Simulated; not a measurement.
# Li₂ZrO₃: crystal structure

Li₂ZrO₃ (space group C2/c, No. 15), with a = 5.370 Å, b = 9.034 Å, c = 5.396 Å and β = 112.0°. Cell and atoms were relaxed with r²SCAN.

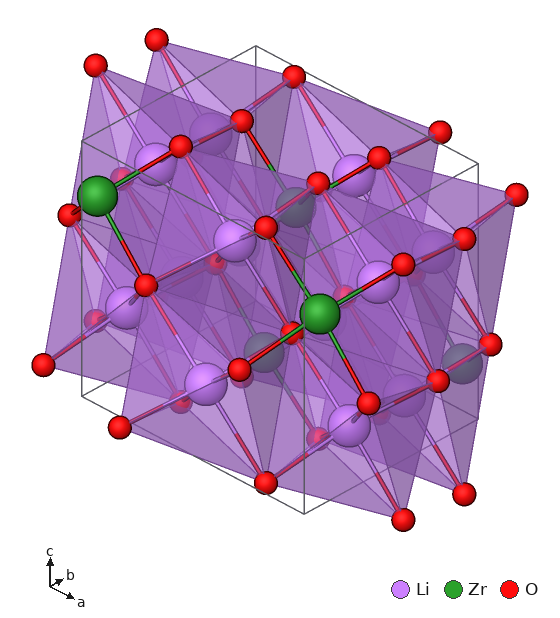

The Li atoms sit inside the shaded polyhedra. The frame is the conventional cell. Atoms beyond the cell are drawn where they complete the neighbours of those inside.

Around each Li lie six O, at the corners of an octahedron, 2.05–2.37 Å away. Around each Zr lie six O, at the corners of an octahedron, 2.08–2.12 Å away. The LiO₆ octahedra share edges and corners with one another. The ZrO₆ octahedra share edges and corners with one another. Each O is bound to four Li and two Zr. The bonds link all atoms into one three-dimensional net.

With 4 formula units in a cell of 242.7 Å³ the density is 4.19 g/cm³. The structure is taken as given: this run doesn't tell whether it is the form that the compound takes at room conditions.

Run time: 2 min on 1 thread of Intel Xeon Platinum 8488C (Sapphire Rapids), shared host (cell relaxation, r2SCAN, Li2ZrO3, 12 atoms, k-mesh 6×6×6, cutoff 500 eV).
